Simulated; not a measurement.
# C: single-point calculation

- system: C (Fd-3m, 2 atoms in the cell)
- method: DFT PBE, scalar-relativistic, plane waves, PAW, no spin polarisation

The structure derives from an entry of the Crystallography Open Database.

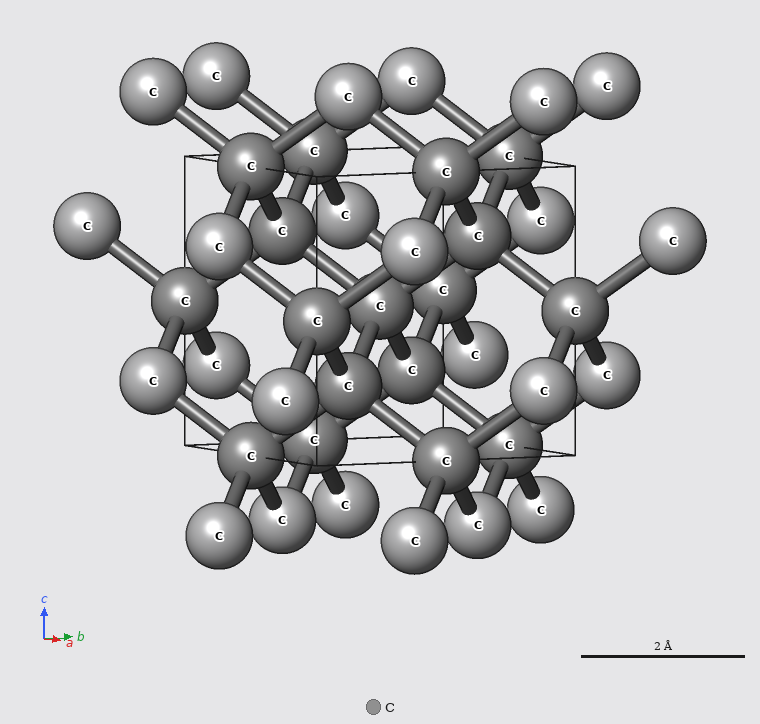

*The structure (ball-and-stick view of the cell 4 times as large as that of the calculation, set on its symmetry axes, seen at an oblique angle; neighbours outside the cell are drawn fainter). An atom can appear more than once, as a periodic image.*

Near neighbours in the periodic cell (some may lie outside the picture): C has 4 C at 1.54 Å.

### Input file
```yaml
crystal:
  lattice:
    - [0.0, 1.7834, 1.7834]
    - [1.7834, 0.0, 1.7834]
    - [1.7834, 1.7834, 0.0]
  atoms:
    - { symbol: C, position: [0.5, 0.5, 0.5] }
    - { symbol: C, position: [0.75, 0.75, 0.75] }
basis:
  ecutwfc: 420
kpoints:
  mp_grid: { grid: [8, 8, 8] }
hamiltonian:
  xc: pbe
scf:
  occupations: { method: gaussian, width: 0.1 }
output:
  forces: true
  stress: true
  eigenvalues: true
```

Hardware: 2 threads of AMD EPYC (Zen 5), 32 GiB of memory available, shared host.

Launched with:
```bash
dft run input.yaml --threads 2 --pin off --max-ram 5120MiB --backend cpu --events-out ev --progress --plain --runs-dir out
```

### Log
```
Engine: dft, x86_64-unknown-linux-gnu
Pseudopotentials: kind: paw
Pseudopotential: C, paw, valence charge 4, recommended cutoff 420 eV (normal), C.paw
Functional definition: PBE
  parameter kappa = 0.804
  parameter beta = 0.06672455060314922
  exchange = pbe_x(kappa = kappa, mu = beta*pi^2/3)
  correlation = pbe_c(beta = beta)
Crystal: 2 atoms, lattice volume = 11.344 Å³
Basis set: ecut = 420 eV, 229 PW (Γ), exchange–correlation on 36×36×36 points (8 copies of the dense FFT grid, shifted against one another)
Bands: 8, of which v1, the nominal top of the filled ones, is band 4 counted from 1 (3 counted from 0)
Symmetry: 48 space group operations
Space group: Fd-3m (ITA 227), of the structure as read, at distance tolerance 2.2e-5 Å
k-points: 29 of 512
Non-local potential: C, projectors of the file, l = 0: 2, l = 1: 2, l = 2: 1
PAW form: soft (Blöchl's): semilocal exchange-correlation on the pseudo side does not see the compensation charge
PAW one-centre angular grid: C, 110 points (default); XC on 64 Gauss nodes
Initial density: superposition of atomic densities (neutral atoms: chi_scale 0, normalization atom), corrected by the library's trained network
Initial wavefunctions: pseudopotential atomic-orbital guess
Functional: x = pbe(κ = 0.804, μ = 0.2195149727645171), c = pbe(β = 0.06672455060314922)
SCF iter   1: F=—  HF=-501.614440 eV  |F-HF|=—  |Δ(HF+E_count)|=         —  Δρ=1.77e-3  dr2=9.56e-5  ethr=1.77e-3  ⟨swp⟩=4.5  Hψ=1490  notcnv=0
preconditioner: auto → none  [insulator: Δε(μ)=4.149 eV  Ē_g=19.632 eV  σ=0.100 eV  W_gap=1.00  n_scr=0 (ndim 8)  ℏωp=31.2 eV  f_vac=0.000  D(μ)=0.00/eV (n_scr^D=0)  ε∞_Penn≈3.5]
SCF iter   2: F=—  HF=-501.614571 eV  |F-HF|=—  |Δ(HF+E_count)|=   1.31e-4  Δρ=9.07e-4  dr2=2.60e-5  ethr=1.19e-6  ⟨swp⟩=2.1  Hψ=568  notcnv=0
SCF iter   3: F=—  HF=-501.614623 eV  |F-HF|=—  |Δ(HF+E_count)|=   5.14e-5  Δρ=1.37e-4  dr2=1.37e-6  ethr=3.25e-7  ⟨swp⟩=2.2  Hψ=344  notcnv=0
SCF iter   4: F=—  HF=-501.614622 eV  |F-HF|=—  |Δ(HF+E_count)|=   4.58e-7  Δρ=6.25e-5  dr2=2.42e-7  ethr=1.71e-8  ⟨swp⟩=1.2  Hψ=244  notcnv=0
iter 5 did not close the SCF: its close was put off for the readings that it lacked (scf_convergence_deferred on its scf_iter line)
SCF iter   5: F=-501.614622 eV  HF=-501.614622 eV  |F-HF|=3.97e-11  |Δ(HF+E_count)|=   2.11e-8  Δρ=4.38e-6  dr2=9.06e-10  ethr=3.03e-9  ⟨swp⟩=2.3  Hψ=344  notcnv=0
SCF iter   6: F=-501.614622 eV  HF=-501.614622 eV  |F-HF|=7.96e-12  |Δ(HF+E_count)|=  7.14e-11  Δρ=4.83e-7  dr2=7.68e-12  ethr=1.13e-11  ⟨swp⟩=1.3  Hψ=701  notcnv=0
SCF 1 converged in 6 iterations: F = -501.614622 eV  dr2 = 7.68e-12
  greatest PAW one-centre occupation: 0.644 electrons in one spin orbital (limit 2), on the C atom at site 1 (counted from 0), in its partial waves of l = 0
```

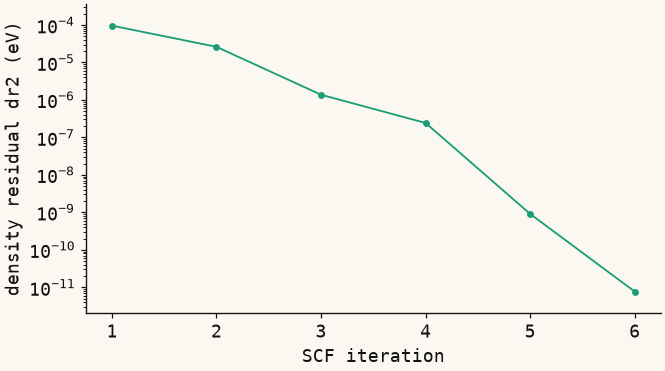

*Convergence of the self-consistent field: density residual dr2 against the SCF iteration.*

The residual falls at every step.

```
SCF converged after 6 iterations
Free energy (F): -501.614622 eV
Harris-Foulkes:  -501.614622 eV  (|F-HF|=7.96e-12)
Internal energy: -501.614622 eV  (E = F + TS)
E sigma→0 (E₀):  -501.614622 eV
Fermi energy:    15.385045 eV
--- Per-component energies (eV) ---
  E_band       = 34.705020
  E_kinetic    = 184.539932
  E_local      = -122.409891  (includes V_loc(G=0)·N_el)
  E_nonlocal   = 53.313488
  E_hartree    = 26.771787
  E_xc         = -97.430413
  E_vxc        = -120.955809  (∫ρ·V_xc dr)
  E_paw        = -198.444032  (= ΣΔE_a)
  E_vpaw       = -13.326279  (= ΣTr[D̂ρ^β])
  E_aug_tail   = 0.000018  (compensation charges beyond the density's cutoff)
  E_ewald      = -347.955510
  E_smearing   = -0.000000  (= −TS)
  E_closure    = -0.000000  (closes the sum)
  Σ components = -501.614622   (vs F -501.614622, Δ=0.00e0)
--- Forces (eV/Å), atoms counted from 1 ---
  atom   1  C      0.00000000     0.00000000    -0.00000000
  atom   2  C      0.00000000     0.00000000     0.00000000
  max |Σ_I F_I| component: 1.06e-16 eV/Å
--- Stress (GPa, compression-positive) ---
        1.766264      -0.000000      -0.000000
       -0.000000       1.766264       0.000000
        0.000000       0.000000       1.766264
  P = ⅓ Tr σ = 1.7663 GPa (17.663 kbar)
--- Band table (eV; the first three rows and the last of 29) ---
  k-point 0: bands = ["-8.1626", "13.3159", "13.3159", "13.3159", "18.9096", "18.9096", "18.9096", "26.5928"]
  k-point 1: bands = ["-7.7306", "10.8992", "12.6627", "12.6627", "19.7675", "19.7675", "20.1927", "26.9648"]
  k-point 2: bands = ["-6.4479", "6.7226", "11.5660", "11.5660", "21.1093", "21.1093", "21.4538", "27.9154"]
  k-point 28: bands = ["1.3392", "1.3392", "4.9890", "4.9890", "23.9387", "23.9387", "25.6188", "25.6188"]
```

### Summary

- outcome: converged
- space group (tolerance 0.01 Å): Fd-3m (227)
- electrons treated: 8
- free energy: −501.6146 eV
- Fermi energy: 15.385 eV
- gap on the k-point mesh: 4.14 eV
- pressure: 1.77 GPa
- largest force (length of the vector): under 0.001 eV/Å
- peak memory: 0.3 GiB
